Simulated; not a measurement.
# Density of states of CH₂ClF

CH₂ClF, monoclinic, space group P2₁ (No. 4); a = 5.021 Å, b = 4.148 Å, c = 6.768 Å and β = 108.2°. Calculated with the r²SCAN functional (a plane-wave cutoff of 500 eV and 6 × 6 × 4 k-points); the density of states was taken on 8 × 10 × 6 k-points. The curves are smoothed (Gaussian, σ = 0.1 eV). Zero is the top of the valence band.

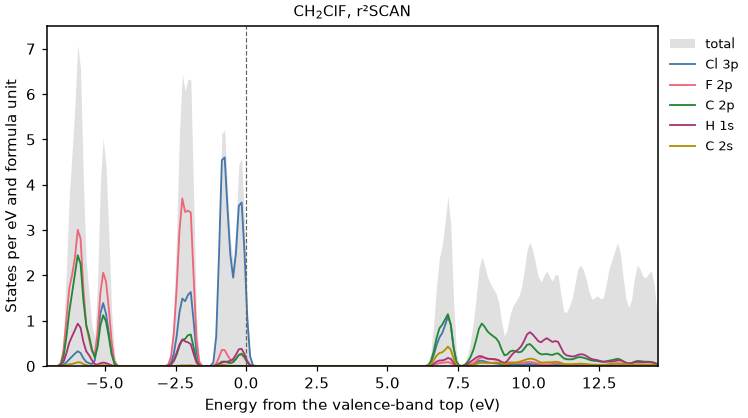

At the top of the valence band, within 1 eV of its edge, the states are mainly Cl 3p (84 %). A gap of 6.6 eV follows; the lowest empty states (up to 1.5 eV above the edge) are a mix of C 2p (32 %), Cl 3p (26 %) and C 2s (11 %). Three groups of filled states stand apart in the plot, at least 0.9 eV from each other: 4 electrons per formula unit between −1.0 and 0.0 eV (Cl 3p leads), 4 electrons per formula unit between −2.6 and −1.9 eV (F 2p leads) and 6 electrons per formula unit between −6.5 and −4.8 eV (F 2p leads).

r²SCAN as a rule gives too small a gap.

Cost of the run (SCF, bands and DOS, r2SCAN, H2CClF, 10 atoms, k-mesh 6×6×4, cutoff 500 eV, dense mesh 8×10×6): 57 s of wall time on 2 threads of Intel Xeon Platinum 8559C (Emerald Rapids), shared host.
